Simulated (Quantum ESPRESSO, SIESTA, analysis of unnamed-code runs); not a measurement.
# Mg_Al in AlN (P6_3mc): how far do the levels depend on the basis, the k-points and the program? (SIESTA and Quantum ESPRESSO), part 2 of 4

We place the charge-transition levels of Mg_Al in AlN (P6_3mc) with atom-centred orbitals, then repeat the energies at other levels of method to see what holds. Model: a cell of 72 host atoms with 1 Al taken out and 1 Mg put in.

SIESTA and Quantum ESPRESSO ; SIESTA numerical-orbital DFT, PBEsol, DZP basis, PseudoDojo 0.4.1 potentials converted to PSML; charged supercells in a uniform background, point-charge correction with alignment at far sites.

So far. Step 2 (Band edges): The gap at this level is 4.15 eV.

## Step 3: Relaxing each charge state

Level of this step: SIESTA numerical-orbital DFT, PBEsol, DZP basis, PseudoDojo 0.4.1 potentials converted to PSML; relaxation of all atoms of a defect supercell (SIESTA).

Each state starts from the atoms near the defect displaced at random, so that no symmetry of the ideal site is imposed. An odd electron count needs spin polarisation, and the total moment is held fixed to keep the state apart from its neighbours in spin. Charge 0 is shown in full.

Contents of defect.fdf:

```
SystemName                      MgAl35N36
SystemLabel                     defect
NumberOfSpecies                 3
NumberOfAtoms                   72
%block ChemicalSpeciesLabel
  1   13 Al
  2    7 N
  3   12 Mg
%endblock ChemicalSpeciesLabel
LatticeConstant                 1.0 Ang
%block LatticeVectors
     9.367059000    -0.000018000     0.000000000
    -4.683543000     8.112102000     0.000000000
     0.000000000     0.000000000    10.010830000
%endblock LatticeVectors
AtomicCoordinatesFormat         Fractional
%block AtomicCoordinatesAndAtomicSpecies
     0.223356970     0.109046687     0.253877488  1
     0.106187393     0.220398162     0.496686730  1
     0.222511677     0.106615002     0.437900131  2
     0.108964904     0.226004044     0.191492265  2
     0.228352048     0.113949941     0.750105608  1
     0.111111439     0.222221811     0.999630900  1
     0.222222440     0.111110906     0.940357193  2
     0.105728572     0.221302671     0.688575047  2
     0.217605605     0.445264135     0.248085130  1
     0.109158004     0.558970368     0.501987206  1
     0.216741754     0.442951234     0.442321803  2
     0.115493064     0.561495769     0.190180014  2
     0.225392800     0.444950066     0.745468980  1
     0.111111439     0.555555145     0.999630900  1
     0.222222440     0.444444239     0.940357193  2
     0.108393702     0.549532698     0.691381475  2
     0.227630874     0.779409308     0.247457034  1
     0.111111439     0.888888478     0.499630900  1
     0.217189529     0.777043170     0.438005018  2
     0.111110894     0.888889094     0.190357243  2
     0.220852015     0.782128889     0.748401106  1
     0.111111439     0.888888478     0.999630900  1
     0.222222440     0.777777572     0.940357193  2
     0.111110894     0.888889094     0.690357243  2
     0.555555227     0.111111522     0.249630950  1
     0.441208455     0.223970717     0.496777387  1
     0.555555773     0.111110906     0.440357193  2
     0.440536421     0.217213253     0.187759971  2
     0.555555227     0.111111522     0.749630950  1
     0.444444773     0.222221811     0.999630900  1
     0.555555773     0.111110906     0.940357193  2
     0.440079101     0.223026138     0.692508136  2
     0.560658491     0.445319661     0.251951109  1
     0.439531637     0.555327819     0.501809075  3
     0.554782001     0.447578198     0.436655907  2
     0.444290931     0.560734536     0.189491741  2
     0.559733437     0.450372499     0.748867688  1
     0.444444773     0.555555145     0.999630900  1
     0.555555773     0.444444239     0.940357193  2
     0.441565459     0.558741242     0.691238871  2
     0.549394642     0.774865328     0.249618904  1
     0.450404850     0.890642905     0.500183470  1
     0.554218344     0.776790997     0.435490681  2
     0.442678434     0.883666794     0.192889465  2
     0.551987952     0.776810518     0.753631823  1
     0.444444773     0.888888478     0.999630900  1
     0.555555773     0.777777572     0.940357193  2
     0.445056589     0.894198834     0.688689745  2
     0.888888561     0.111111522     0.249630950  1
     0.777778106     0.222221811     0.499630900  1
     0.888889106     0.111110906     0.440357193  2
     0.777777560     0.222222428     0.190357243  2
     0.888888561     0.111111522     0.749630950  1
     0.777778106     0.222221811     0.999630900  1
     0.888889106     0.111110906     0.940357193  2
     0.777777560     0.222222428     0.690357243  2
     0.888888561     0.444444855     0.249630950  1
     0.778173991     0.557142153     0.504442730  1
     0.888889106     0.444444239     0.440357193  2
     0.772499681     0.552932108     0.192936862  2
     0.888888561     0.444444855     0.749630950  1
     0.777778106     0.555555145     0.999630900  1
     0.888889106     0.444444239     0.940357193  2
     0.774076812     0.550150739     0.692568657  2
     0.892391882     0.775352241     0.250898555  1
     0.778799603     0.893364092     0.496390920  1
     0.887912635     0.774601141     0.436115378  2
     0.776921872     0.888375531     0.195302818  2
     0.890765332     0.779358813     0.744911632  1
     0.777778106     0.888888478     0.999630900  1
     0.888889106     0.777777572     0.940357193  2
     0.777461866     0.894058566     0.690175758  2
%endblock AtomicCoordinatesAndAtomicSpecies
%block kgrid.MonkhorstPack
    1   0   0  0.25
    0   1   0  0.25
    0   0   1  0.25
%endblock kgrid.MonkhorstPack
XC.Functional                   GGA
XC.Authors                      PBEsol
PAO.BasisSize                   DZP
PAO.EnergyShift                 0.005 Ry
Mesh.Cutoff                     300 Ry
Spin                            polarized
%block DM.InitSpin
    11   0.200
    34   0.200
    35   0.200
    40   0.200
    43   0.200
%endblock DM.InitSpin
Spin.Fix                        true
Spin.Total                      1.0
OccupationFunction              FD
ElectronicTemperature           0.01 eV
MaxSCFIterations                150
SCF.MustConverge                true
SCF.Mixer.Method                Pulay
SCF.Mixer.Weight                0.1
SCF.Mixer.History               10
SCF.DM.Tolerance                3.0e-4
SCF.H.Tolerance                 3.0e-3 eV
WriteForces                     true
Charge.Mulliken                 end
SaveRho                         true
SaveElectrostaticPotential      true
Charge.Hirshfeld                end
Charge.Voronoi                  end
MD.TypeOfRun                    Broyden
MD.Steps                        90
MD.MaxForceTol                  0.04 eV/Ang
MD.MaxDispl                     0.15 Ang
WriteCoorStep                   true
AtomCoorFormatOut               Fractional
```

Run with:

```
> OMP_NUM_THREADS=1 siesta defect.fdf > defect.out
```

Output:

```text
Version         : 5.4.2

                           ***********************
                           *  WELCOME TO SIESTA  *
                           ***********************

[...]
reinit: Reading from file defect.fdf

reinit: -----------------------------------------------------------------------
reinit: System Name: MgAl35N36
reinit: -----------------------------------------------------------------------
reinit: System Label: defect
reinit: -----------------------------------------------------------------------

[...]
initatom: Reading input for the pseudopotentials and atomic orbitals ----------
Species number:   1 Atomic number:   13 Label: Al
Species number:   2 Atomic number:    7 Label: N
Species number:   3 Atomic number:   12 Label: Mg

[... pseudopotential checks and orbital generation ...]

prinput: Basis input

PAO.BasisType split

%block ChemicalSpeciesLabel
    1   13 Al                      # Species index, atomic number, species label
    2    7 N                       # Species index, atomic number, species label
    3   12 Mg                      # Species index, atomic number, species label
%endblock ChemicalSpeciesLabel

%block PAO.Basis                 # Define Basis set
# WARNING: This information might be incomplete!
Al                    2                    # Species label, number of l-shells
 n=3   0   2                         # n, l, Nzeta
   6.641      4.635
   1.000      1.000
 n=3   1   2 P   1                   # n, l, Nzeta, Polarization, NzetaPol
   8.738      6.223
   1.000      1.000
N                     2                    # Species label, number of l-shells
 n=2   0   2                         # n, l, Nzeta
   4.265      2.697
   1.000      1.000
 n=2   1   2 P   1                   # n, l, Nzeta, Polarization, NzetaPol
   5.254      3.313
   1.000      1.000
Mg                    4                    # Species label, number of l-shells
 n=2   0   1                         # n, l, Nzeta
   2.491
   1.000
 n=3   0   2                         # n, l, Nzeta
   7.764      5.512
   1.000      1.000
 n=2   1   1                         # n, l, Nzeta
   2.793
   1.000
 n=3   1   1                         # n, l, Nzeta
   7.764
   1.000
%endblock PAO.Basis

prinput: ----------------------------------------------------------------------

coor:   Atomic-coordinates input format  =     Fractional

[...]
siesta: System type = bulk

initatomlists: Number of atoms, orbitals, and projectors:     72   932   926

[... echo of the settings ...]

siesta: k-grid: Number of k-points = 1
siesta: k-points from Monkhorst-Pack grid
siesta: k-cutoff (effective) =     4.684 Ang
siesta: k-point supercell and displacements
siesta: k-grid:     1     0     0      0.250
siesta: k-grid:     0     1     0      0.250
siesta: k-grid:     0     0     1      0.250

diag: Algorithm                                     = D&C
diag: Absolute tolerance                            =  0.100E-15
diag: Orthogonalization factor                      =  0.100E-05

superc: Internal auxiliary supercell:     5 x     5 x     3  =      75
superc: Number of atoms, orbitals, and projectors:   5400  69900  69450

                     ====================================
                        Begin Broyden opt. move =      0
                     ====================================

[...]
superc: Internal auxiliary supercell:     5 x     5 x     3  =      75
superc: Number of atoms, orbitals, and projectors:   5400  69900  69450

outcell: Unit cell vectors (Ang):
        9.367059   -0.000018    0.000000
       -4.683543    8.112102    0.000000
        0.000000    0.000000   10.010830

outcell: Cell vector modules (Ang)   :    9.367059    9.367058   10.010830
outcell: Cell angles (23,13,12) (deg):     90.0000     90.0000    120.0002
outcell: Cell volume (Ang**3)        :    760.6875
[...]
Initializing Density Matrix...

[...]
DM filled with atomic data (user-defined):

InitMesh: MESH = 90 x 90 x 108 = 874800
InitMesh: Mesh cutoff (required, used) =   300.000   321.669 Ry

[...]
iscf     Eharris(eV)        E_KS(eV)     FreeEng(eV)     dDmax     Ef_up Ef_dn(eV) dHmax(eV)
   scf:    1   -13606.514326   -13947.998382   -13948.006376  0.753187 -4.328840-10.588672 10.033078
[...]
scf:    2   -14023.429493   -13988.027143   -13988.030463  0.195737 -4.024571 -9.964648  8.567701
[...]
scf:    3   -14056.962659   -14030.989946   -14030.989949  0.339464 -3.461772 -8.691545  4.886576
[...]
scf:    4   -14037.613417   -14035.866310   -14035.866564  0.046873 -3.396962 -8.227963  3.402300
[...]
scf:    5   -14036.658273   -14036.374558   -14036.379747  0.097717 -3.390465 -8.268853  1.574513
[...]
scf:    6   -14035.571185   -14036.060044   -14036.062960  0.096477 -3.388677 -8.230070  2.686737
[...]
scf:    7   -14034.350330   -14036.020054   -14036.020531  0.368629 -3.386165 -8.280634  3.124936
[...]
scf:    8   -14036.160996   -14036.095924   -14036.096538  0.034163 -3.384593 -8.287671  2.541667
[...]
scf:    9   -14036.579359   -14036.414386   -14036.418994  0.142576 -3.385201 -8.273045  1.279950
[...]
scf:   10   -14035.568487   -14036.280180   -14036.284617  0.188447 -3.385830 -8.234840  2.064380
[...]
scf:    9   -14038.232747   -14038.232643   -14038.240496  0.003240 -3.344555 -8.205223  0.005093
[...]
scf:   10   -14038.232725   -14038.232689   -14038.240494  0.000970 -3.344721 -8.205286  0.008427
[...]
scf:   11   -14038.232675   -14038.232682   -14038.240497  0.000340 -3.344774 -8.205198  0.006388
[...]
scf:   12   -14038.232635   -14038.232660   -14038.240498  0.000659 -3.344769 -8.205158  0.002292
[...]
scf:   13   -14038.232683   -14038.232672   -14038.240498  0.000240 -3.344827 -8.205160  0.000933
     spin moment: {S} , |S| = {        0.0        0.0    1.00000 }     1.00000

SCF Convergence by DM+H criterion
[...]
SCF cycle converged after 13 iterations

[...]
siesta: E_KS(eV) =           -14038.2327

siesta: Atomic forces (eV/Ang):
     1    0.001360   -0.004982    0.008349
     2    0.015869    0.030359    0.012054
     3   -0.004539    0.004748    0.014518
     4    0.006005   -0.019157   -0.012121
     5    0.000512   -0.007150    0.001322
     6   -0.013858   -0.003625   -0.009843
     7   -0.007008   -0.010473    0.000935
     8    0.006068    0.014568    0.018770
     9    0.015984   -0.006329   -0.010389
    10    0.020857   -0.004694   -0.023765
[...]
68   -0.020065    0.008992   -0.015907
    69    0.012776   -0.007769    0.002817
    70   -0.012113    0.009540   -0.013633
    71    0.003695    0.005520    0.007376
    72    0.005615   -0.001646    0.021472
   Tot    0.020215    0.002021    0.063067
   Max    0.038016
   Res    0.011802    sqrt( Sum f_i^2 / 3N )
   Max    0.038016    constrained

Stress tensor Voigt[x,y,z,yz,xz,xy] (kbar):      -18.94       -9.76      -11.14       -1.64       -1.48        8.06
[...]
outcoor: Relaxed atomic coordinates (fractional):
    0.22174378    0.11124276    0.24946858   1       1  Al
    0.10834973    0.22135880    0.49889672   1       2  Al
    0.22125777    0.11137494    0.44011588   2       3  N
    0.11029304    0.22102307    0.18905754   2       4  N
    0.22173695    0.11152724    0.74941153   1       5  Al
    0.11028597    0.22121769    0.99960725   1       6  Al
    0.22171488    0.11130022    0.93963689   2       7  N
    0.11023211    0.22155480    0.69009828   2       8  N
    0.21905977    0.44328935    0.24972491   1       9  Al
    0.10890857    0.55554705    0.49964969   1      10  Al
    0.20418552    0.43633822    0.43670039   2      11  N
    0.11059934    0.55643189    0.18885857   2      12  N
    0.21856710    0.44302579    0.74963616   1      13  Al
    0.11048017    0.55638489    0.99920156   1      14  Al
    0.22056660    0.44400323    0.94112211   2      15  N
    0.11043486    0.55619883    0.69069527   2      16  N
    0.22220827    0.77803761    0.24959590   1      17  Al
    0.11071215    0.88941715    0.49941514   1      18  Al
    0.22143301    0.77847124    0.44044914   2      19  N
    0.11102071    0.88874380    0.18996125   2      20  N
[...]
0.44208115    0.55553507    0.49629310   3      34  Mg
[...]
0.77854981    0.55610358    0.99951234   1      62  Al
[...]
0.77824841    0.55614208    0.69087946   2      64  N
    0.88875694    0.77727921    0.24993928   1      65  Al
    0.77810102    0.89061776    0.49914120   1      66  Al
    0.88844682    0.77815925    0.44056911   2      67  N
    0.77866584    0.88851109    0.18965382   2      68  N
    0.88869597    0.77854331    0.74941408   1      69  Al
    0.77875035    0.88956822    0.99985187   1      70  Al
    0.88869325    0.77815190    0.93980555   2      71  N
    0.77797594    0.88943316    0.69036059   2      72  N

[...]
siesta: Final energy (eV):
siesta:  Band Struct. =   -4307.624530
siesta:       Kinetic =    8822.440011
siesta:       Hartree =    3441.178793
[...]
siesta:         Exch. =   -3886.024161
siesta:         Corr. =    -406.493076
[...]
siesta:   Exch.-corr. =   -4292.517237
siesta:  Ion-electron =  -15276.418416
siesta:       Ion-ion =   -6732.915823
[...]
siesta:         Total =  -14038.232672
siesta:      Fermi_up =      -3.344827
siesta:      Fermi_dn =      -8.205160

siesta: Stress tensor (static) (eV/Ang**3):
siesta:    -0.011820    0.005034   -0.000922
siesta:     0.005034   -0.006092   -0.001026
siesta:    -0.000922   -0.001026   -0.006953

siesta: Cell volume =        760.687471 Ang**3

siesta: Pressure (static):
siesta:                Solid            Molecule  Units
siesta:           0.00009027          0.00009057  Ry/Bohr**3
siesta:           0.00828835          0.00831595  eV/Ang**3
siesta:          13.27939328         13.32361934  kBar

[...]
mulliken: Qtot =      148.000

[...]
mulliken: Qtot =      147.000

Mulliken Atomic Populations:
Atom #   charge [q] valence [e]      Sz [e]  Species
     1     0.219466    2.780534    0.000265  Al
     2     0.135465    2.864535   -0.000858  Al
     3    -0.208796    5.208796    0.007601  N
     4    -0.200353    5.200353    0.011111  N
     5     0.216047    2.783953   -0.000045  Al
     6     0.206843    2.793157    0.000479  Al
     7    -0.202761    5.202761    0.002294  N
     8    -0.200399    5.200399    0.004989  N
     9     0.148783    2.851217    0.001122  Al
    10     0.138957    2.861043    0.000926  Al
    11    -0.491886    5.491886    0.058049  N
    12    -0.197570    5.197570    0.016481  N
    13     0.130941    2.869059   -0.005332  Al
    14     0.200921    2.799079    0.000552  Al
    15    -0.207540    5.207540    0.051900  N
    16    -0.198802    5.198802    0.005715  N
    17     0.229318    2.770682    0.000092  Al
    18     0.221944    2.778056    0.000009  Al
    19    -0.209671    5.209671    0.009039  N
    20    -0.207792    5.207792    0.005230  N
[...]
34     1.614513    8.385487   -0.001276  Mg
[...]
62     0.207813    2.792187    0.000801  Al
[...]
64    -0.198914    5.198914    0.008406  N
    65     0.224122    2.775878   -0.000501  Al
    66     0.135990    2.864010   -0.001632  Al
    67    -0.210648    5.210648    0.008283  N
    68    -0.198871    5.198871    0.019546  N
    69     0.211607    2.788393    0.000497  Al
    70     0.206084    2.793916    0.000712  Al
    71    -0.202283    5.202283    0.008165  N
    72    -0.201783    5.201783    0.008606  N
 Total     0.000000                1.000000

[...]
Job completed
```

The steps and moves of this run count from the displaced start.

Relaxation path:

| step | energy less that of the first step (eV) | largest force (eV/Å) |
| --- | --- | --- |
| 0 | 0.0000 | 2.7876 |
| 1 | -1.2379 | 1.4323 |
| 2 | -1.5865 | 0.6601 |
| 3 | -1.6721 | 0.3246 |
| 4 | -1.7041 | 0.1396 |
| 5 | -1.7134 | 0.0702 |
| 6 | -1.7184 | 0.0428 |

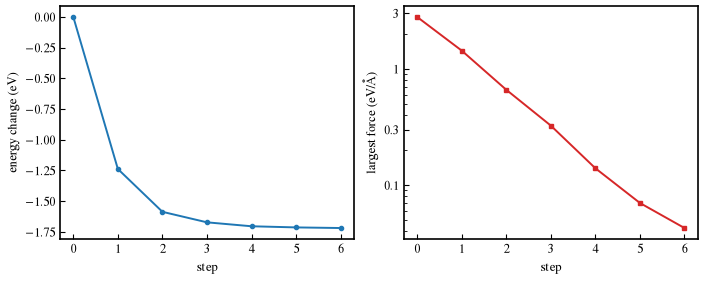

Energy and largest force along the relaxation.

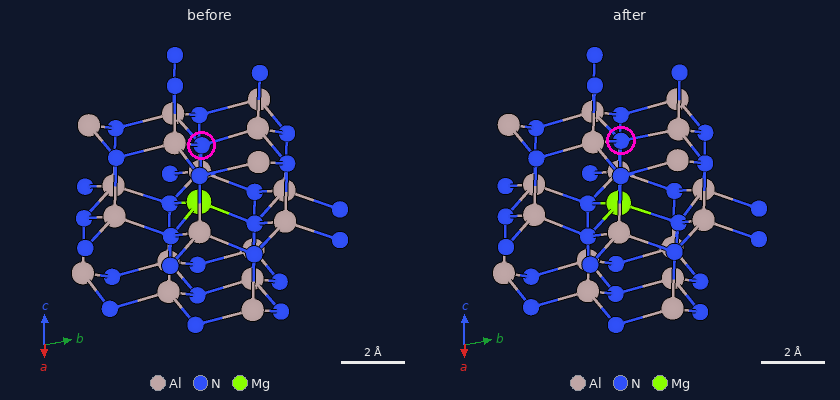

Before and after: the atoms that start within 5 Å of the centre. N40, which moves most, is ringed if it is among them.

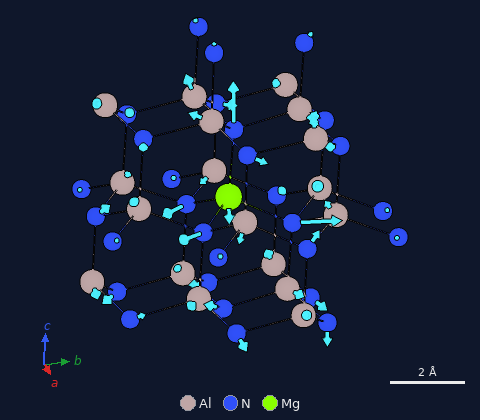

Displacements in the relaxation near the centre, exaggerated; the longest in the cell stands for 0.16 Å.

The atoms that moved most (Å):

| atom | dx | dy | dz | length |
| --- | --- | --- | --- | --- |
| N40 | 0.039 | -0.017 | 0.155 | 0.161 |
| N35 | 0.126 | -0.089 | 0.000 | 0.154 |
| N43 | -0.003 | 0.145 | 0.011 | 0.146 |
| N11 | -0.087 | -0.054 | -0.056 | 0.117 |
| Al13 | -0.055 | -0.016 | 0.042 | 0.071 |
| Mg34 | 0.023 | 0.002 | -0.055 | 0.060 |
| N60 | 0.042 | 0.022 | -0.037 | 0.059 |
| Al42 | -0.059 | 0.001 | -0.007 | 0.059 |

Neighbours of Mg34 at the end:

| atom | distance (Å) |
| --- | --- |
| N11 | 2.020 |
| N43 | 2.030 |
| N35 | 2.033 |
| N40 | 2.107 |
| N36 | 3.058 |
| Al9 | 3.060 |
| Al41 | 3.068 |
| Al33 | 3.081 |
| Al13 | 3.118 |
| Al10 | 3.121 |
| Al2 | 3.128 |
| Al42 | 3.131 |
| Al26 | 3.139 |
| Al37 | 3.139 |
| Al45 | 3.139 |

Energies on the run's own zero. States near gap, by row:

| spin | k | band | energy (eV) | filled by count |
| --- | --- | --- | --- | --- |
| up | 0 | 144 | -8.638 | 1 |
| up | 0 | 145 | -8.563 | 1 |
| up | 0 | 146 | -8.483 | 1 |
| up | 0 | 147 | -8.388 | 1 |
| up | 0 | 148 | -8.36 | 1 |
| up | 0 | 149 | -3.039 | 0 |
| up | 0 | 150 | -3.006 | 0 |
| up | 0 | 151 | -2.775 | 0 |
| up | 0 | 152 | -2.766 | 0 |
| down | 0 | 143 | -8.625 | 1 |
| down | 0 | 144 | -8.596 | 1 |
| down | 0 | 145 | -8.535 | 1 |
| down | 0 | 146 | -8.413 | 1 |
| down | 0 | 147 | -8.224 | 1 |
| down | 0 | 148 | -8.186 | 0 |
| down | 0 | 149 | -3.035 | 0 |
| down | 0 | 150 | -3.002 | 0 |
| down | 0 | 151 | -2.764 | 0 |

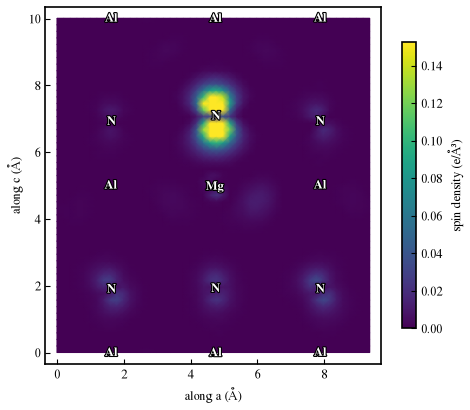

Spin density in the ac plane at fractional y = 0.556, through the centre, with atoms of Al and N and Mg within 0.45 Å of it.

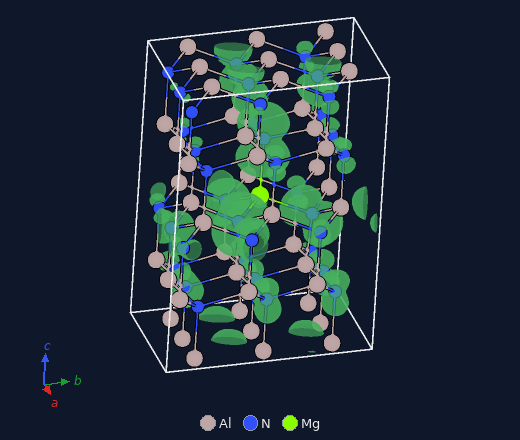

Surface of spin density = 0.0058 e/Å³, which holds about 70 % of the integral of its size.

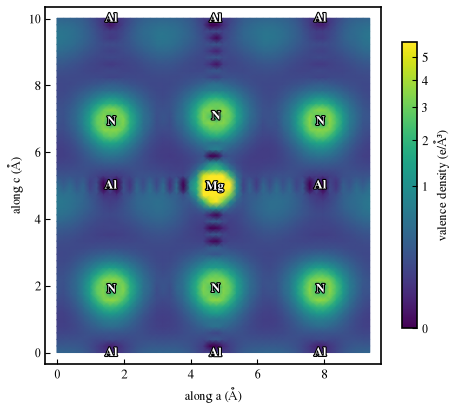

Valence density in the ac plane at fractional y = 0.556, through the centre, with atoms of Al and N and Mg within 0.45 Å of it. It is the smooth field of the valence electrons, not physical close to the nuclei. The colour scale is stretched toward low values.

The states that were run, at one point at (¼, ¼, ¼), on 1 MPI rank of Arm Neoverse V1, shared host:

| charge | moment (μB) | outcome | structures computed | largest displacement of a host atom from its site (Å) | lowest empty less highest filled level (eV) |
| --- | --- | --- | --- | --- | --- |
| −1 | 0 | converged | 8 | 0.14 | 5.05 |
| 0 | 1 | converged | 7 | 0.17 | 0.04 |

Against the host's sites the lattice moves most at charge 0 (0.17 Å); the smallest move among the states is 0.14 Å.

(Continued in part 3 of 4.)

[Logs are printed without paths, hosts, clocks, repeated set-up lines and the standing remarks that a program may print on its own settings, such as how far it seeks lower states.]

[Hosts, paths, dates, database ids (printed as entryN), source tags and the programs' standing remarks are cut or masked in the printed files.]

[For some hosts the program warned that the k-mesh of the response run may be too coarse for force constants and the static dielectric constant; such warnings are not shown here.]

[Charge tables in the logs are Mulliken or Hirshfeld populations, whose sizes and signs can differ; where basis functions stand at a vacancy, SIESTA counts their charge against the missing atom's valence.]

[In relaxation paths of CP2K, step 0 can be the structure after the first move, since the trajectory file begins there, and the last row can be the final structure solved once more.]

[This study's Quantum ESPRESSO runs used version 7.5.]
